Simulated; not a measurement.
# Relaxation around an F interstitial in GaN

An F interstitial in GaN, a crystal with space group P6₃mc: neutral, in a supercell of 73 atoms whose total spin moment was set to 1 μB. The atoms were relaxed with r²SCAN.

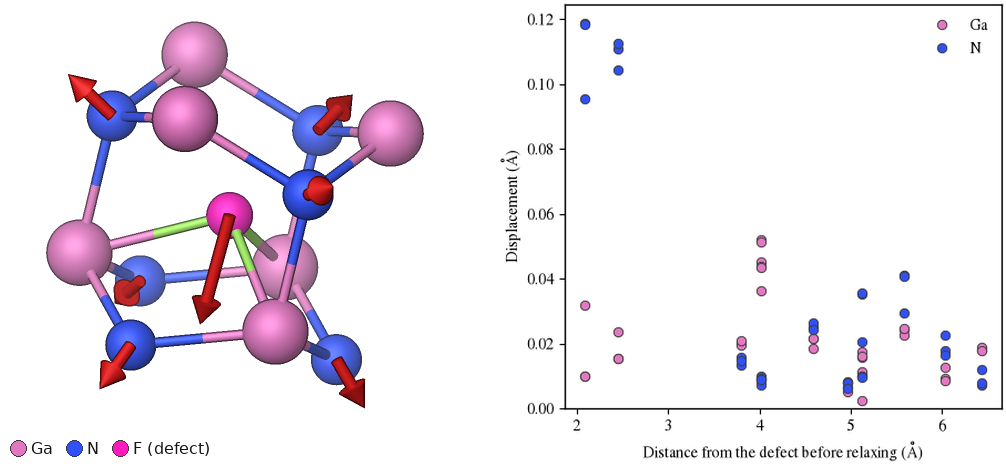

Left: the surroundings of the defect before relaxing, with arrows 7 times as long as the displacements. Right: how far each other atom moves.

The nearest neighbours of the F atom are three N and three Ga. Some of them move toward it and others away: N from 2.08 Å to 2.30–2.31 Å; Ga from 2.08 Å to 1.97–1.98 Å. Three N from farther out come as near as that, 2.40–2.42 Å away. F itself leaves the site's centre by 0.23 Å. The largest displacement of another atom is 0.12 Å; beyond 4.8 Å, half the shortest distance between a defect and its periodic image, no atom moves by more than 0.05 Å.

Run time: 5.2 min on 4 threads of Intel Xeon Platinum 8559C (Emerald Rapids), shared host (relaxation of atoms, r2SCAN, spin-polarised, Ga36N36F, 73 atoms, k-mesh 1×1×1, cutoff 500 eV).
